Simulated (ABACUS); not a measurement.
# Single-point calculation at one volume of an equation of state of Er (part 1 of 2)

Er (P6₃/mmc, 2 atoms in the cell), computed with Kohn-Sham DFT of a periodic cell, PW91, PseudoDojo NC SR 0.4.1 PBE standard, lanthanides 3+ (f in core), no spin polarisation (ABACUS 3.10.1).

The structure derives from an entry of the Crystallography Open Database. It belongs to a series of runs on one base structure; here: volume scaled by 0.98.

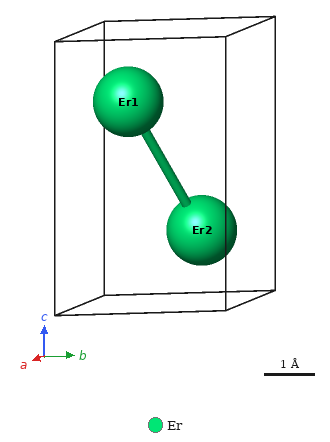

The input geometry (ball-and-stick view of the cell of the calculation, seen slightly off an axis; atoms are numbered from 1 in the order of the input).

**The input**
```
INPUT_PARAMETERS
suffix              Er
calculation         scf
basis_type          pw
pseudo_dir          ./
latname             hexagonal
symmetry            1
dft_functional      GGA_X_PW91+GGA_C_PW91
ecutwfc             57
pseudo_rcut         10
nspin               1
nbands              15
ks_solver           dav
smearing_method     fd
smearing_sigma      0.00367493
scf_thr             1e-08
scf_nmax            100
mixing_type         broyden
mixing_beta         0.7
cal_force           1
cal_stress          1
kpar                4
```

**File STRU**
```
ATOMIC_SPECIES
Er 167.2590 Er.upf

LATTICE_CONSTANT
6.6800206883

LATTICE_PARAMETERS
1.5700236034

ATOMIC_POSITIONS
Direct

Er
0.0
2
0.6666666667 0.3333333333 0.7500000000 1 1 1
0.3333333333 0.6666666667 0.2500000000 1 1 1
```

**File KPT**
```
K_POINTS
0
Gamma
7 7 4 0 0 0
```

Machine: 4 threads of Intel Xeon @ 2.50GHz (Skylake/Cascade Lake), 16 GiB of memory available, shared host.

Launch command:
```bash
OMP_NUM_THREADS=1 mpirun -np 4 abacus > log
```

**Output**
```
ABACUS v3.10.1

               Atomic-orbital Based Ab-initio Computation at UStc

 ------------------------------------------------------------------------------------

 READING GENERAL INFORMATION
                           global_out_dir = OUT.Er/
                           global_in_card = INPUT
                               pseudo_dir = ./
                              orbital_dir =
                                    DSIZE = 4
                                    GSIZE = 1

 READING UNITCELL INFORMATION
                                    ntype = 1
                  lattice constant (Bohr) = 6.68002
              lattice constant (Angstrom) = 3.53491

 READING ATOM TYPE 1
                               atom label = Er
                      L=0, number of zeta = 1
                      L=1, number of zeta = 1
                      L=2, number of zeta = 1
             number of atom for this type = 2

                        TOTAL ATOM NUMBER = 2
DIRECT COORDINATES
    atom                   x                   y                   z     mag                  vx                  vy                  vz
taud_Er1            0.6666666667        0.3333333333        0.7500000000  0.0000        0.0000000000        0.0000000000        0.0000000000
taud_Er2            0.3333333333        0.6666666667        0.2500000000  0.0000        0.0000000000        0.0000000000        0.0000000000

                          Volume (Bohr^3) = 405.294
                             Volume (A^3) = 60.0583

 Lattice vectors: (Cartesian coordinate: in unit of a_0)
                   +1                  +0                  +0
                 -0.5           +0.866025                  +0
                   +0                  +0            +1.57002
 Reciprocal vectors: (Cartesian coordinate: in unit of 2 pi/a_0)
                   +1            +0.57735                  -0
                   -0             +1.1547                  -0
                   +0                  -0           +0.636933
 The esolver type has been set to : ksdft_pw

                PAO radial cut off (Bohr) = 10

 Read in pseudopotential file is Er.upf
                     pseudopotential type = NC
          exchange-correlation functional = PBE
                 nonlocal core correction = 1
                        valence electrons = 11
                                     lmax = 3
                           number of zeta = 4
                     number of projectors = 7
                           L of projector = 0
                           L of projector = 0
                           L of projector = 1
                           L of projector = 1
                           L of projector = 2
                           L of projector = 2
                           L of projector = 3
 XC functional updated to : GGA_X_PW91+GGA_C_PW91
          exchange-correlation functional = GGA_X_PW91+GGA_C_PW91
     initial pseudo atomic orbital number = 20

 SETUP THE ELECTRONS NUMBER
            electron number of element Er = 11
      total electron number of element Er = 22
            AUTOSET number of electrons:  = 22
                           occupied bands = 11
                                   NBANDS = 15
                                   NLOCAL = 18

 SETUP THE PLANE WAVE BASIS
 energy cutoff for charge/potential (unit:Ry) = 228
            fft grid for charge/potential = [ 36, 36, 54 ]
                        fft grid division = [ 1, 1, 1 ]
        big fft grid for charge/potential = [ 36, 36, 54 ]
                                     nbxx = 69984
                                     nrxx = 69984

 SETUP PLANE WAVES FOR CHARGE/POTENTIAL
                    number of plane waves = 23481
                         number of sticks = 703

 PARALLEL PW FOR CHARGE/POTENTIAL
     PROC   COLUMNS(POT)             PW
        1            703          23481
 --------------- sum -------------------
        1            703          23481
                            number of |g| = 1162
                                  max |g| = 257.623
                                  min |g| = 0

----------- Double Check Mixing Parameters Begin ------------
mixing_type: broyden
mixing_beta: 0.7
mixing_gg0: 1
mixing_gg0_min: 0.1
mixing_ndim: 8
----------- Double Check Mixing Parameters End ------------

 LATTICE VECTORS: (CARTESIAN COORDINATE: IN UNIT OF A0)
                   +1                  +0                  +0
                 -0.5           +0.866025                  +0
                   +0                  +0            +1.57002
                       right hand lattice = 1
                                   NORM_A = 1
                                   NORM_B = 1
                                   NORM_C = 1.57002
                           ALPHA (DEGREE) = 90
                           BETA  (DEGREE) = 90
                           GAMMA (DEGREE) = 120

 The lattice vectors have been changed (STRU_SIMPLE.cif)

(for optimal symmetric configuration:)
                             BRAVAIS TYPE = 4
                     BRAVAIS LATTICE NAME = 04. Hexagonal cell
                                    ibrav = 4
                                    IBRAV = 4
                                  BRAVAIS = HEXAGONAL CELL
                       LATTICE CONSTANT A = 1
                                C/A RATIO = 1.57002
Original cell was already a primitive cell.
                        ROTATION MATRICES = 24
              PURE POINT GROUP OPERATIONS = 12
                   SPACE GROUP OPERATIONS = 24
                                       C2 = 3
                                       C3 = 2
                                       C4 = 0
                                       C6 = 0
                                       S1 = 3
                                       S3 = 0
                                       S4 = 0
                                       S6 = 2
                              POINT GROUP = D_3d
                                       C2 = 7
                                       C3 = 2
                                       C4 = 0
                                       C6 = 2
                                       S1 = 7
                                       S3 = 2
                                       S4 = 0
                                       S6 = 2
               POINT GROUP IN SPACE GROUP = D_6h

 SETUP K-POINTS
                                    nspin = 1
                   Input type of k points = Monkhorst-Pack(Gamma)
                                   nkstot = 196
                       right hand lattice = 1
(for reciprocal lattice: )
                             BRAVAIS TYPE = 4
                     BRAVAIS LATTICE NAME = 04. Hexagonal cell
                                    ibrav = 4
                       right hand lattice = 1
(for k-lattice: )
                             BRAVAIS TYPE = 4
                     BRAVAIS LATTICE NAME = 04. Hexagonal cell
                                    ibrav = 4
                       right hand lattice = 1
                        ROTATION MATRICES = 24
                               nkstot_ibz = 24
K-POINTS REDUCTION ACCORDING TO SYMMETRY
     IBZ    DIRECT_X    DIRECT_Y    DIRECT_Z  WEIGHT  ibz2bz
       1  0.00000000  0.00000000  0.00000000  0.0051       0
       2 -0.14285714  0.14285714  0.00000000  0.0306       1
       3 -0.28571429  0.28571429  0.00000000  0.0306       2
       4 -0.42857143  0.42857143  0.00000000  0.0306       3
       5 -0.14285714  0.28571429  0.00000000  0.0306       8
       6 -0.28571429  0.42857143  0.00000000  0.0612       9
       7  0.42857143  0.42857143  0.00000000  0.0306      10
       8  0.42857143  0.28571429  0.00000000  0.0306      16
       9  0.00000000  0.00000000  0.25000000  0.0102      49
      10 -0.14285714  0.14285714  0.25000000  0.0612      50
      11 -0.28571429  0.28571429  0.25000000  0.0612      51
      12 -0.42857143  0.42857143  0.25000000  0.0612      52
      13 -0.14285714  0.28571429  0.25000000  0.0612      57
      14 -0.28571429  0.42857143  0.25000000  0.1224      58
      15  0.42857143  0.42857143  0.25000000  0.0612      59
      16  0.42857143  0.28571429  0.25000000  0.0612      65
      17  0.00000000  0.00000000  0.50000000  0.0051      98
      18 -0.14285714  0.14285714  0.50000000  0.0306      99
      19 -0.28571429  0.28571429  0.50000000  0.0306     100
      20 -0.42857143  0.42857143  0.50000000  0.0306     101
      21 -0.14285714  0.28571429  0.50000000  0.0306     106
      22 -0.28571429  0.42857143  0.50000000  0.0612     107
      23  0.42857143  0.42857143  0.50000000  0.0306     108
      24  0.42857143  0.28571429  0.50000000  0.0306     114

                               nkstot now = 24
[... K-POINTS DIRECT COORDINATES: 24 rows ...]

           k-point number in this process = 6
       minimum distributed K point number = 6
[... stars of the k points ...]

[... K-POINTS CARTESIAN COORDINATES: 6 rows ...]

[... K-POINTS DIRECT COORDINATES: 6 rows ...]

 SETUP PLANE WAVES FOR WAVE FUNCTIONS
     energy cutoff for wavefunc (unit:Ry) = 57
              fft grid for wave functions = [ 36, 36, 54 ]
                    number of plane waves = 3549
                         number of sticks = 199

 PARALLEL PW FOR WAVE FUNCTIONS
     PROC   COLUMNS(POT)             PW
        1            199           3549
 --------------- sum -------------------
        1            199           3549

 SETUP NONLOCAL PSEUDOPOTENTIALS IN PLANE WAVE BASIS
 Er non-local projectors:
 projector 1 L=0
 projector 2 L=0
 projector 3 L=1
 projector 4 L=1
 projector 5 L=2
 projector 6 L=2
 projector 7 L=3
      TOTAL NUMBER OF NONLOCAL PROJECTORS = 50

 Init Non-Local PseudoPotential table :
 Init Non-Local-Pseudopotential done.

                                     npwx = 2962

 Make real space PAO into reciprocal space.
       max mesh points in Pseudopotential = 1001
     dq(describe PAO in reciprocal space) = 0.01
                                    max q = 910

 number of pseudo atomic orbitals for Er is 4
WARNING: norm of atomic wavefunction # 3 of atomic type Er is 0.999194, renormalized
WARNING: norm of atomic wavefunction # 4 of atomic type Er is 0.999424, renormalized

 -------------------------------------------
 SELF-CONSISTENT
 -------------------------------------------
                                 init_chg = atomic

 PW ALGORITHM --------------- ION=   1  ELEC=   1--------------------------------
 Notice: Threshold on eigenvalues was too large.
 hsover_error=0.22 > DRHO=0.0105732
 Origin diag ethr = 0.01
 New diag ethr = 4.80598e-05

 Density error is 0.0104238403522
                          Error Threshold = 4.80598393696e-05
----------------------------------------------------------
     Energy           Rydberg                 eV
----------------------------------------------------------
 E_KohnSham     -180.7563878462      -2459.3168246064
 E_Harris       -181.4068379209      -2468.1666518867
 E_Fermi        0.7703447732         10.4810783400
----------------------------------------------------------
```

The PW91 equation of state behind this (2 atoms in its input) needed 6.7 s (wall time) on 4 MPI ranks of Intel Xeon Platinum 8259CL (Skylake/Cascade Lake). The machine was shared, so the time is rough.
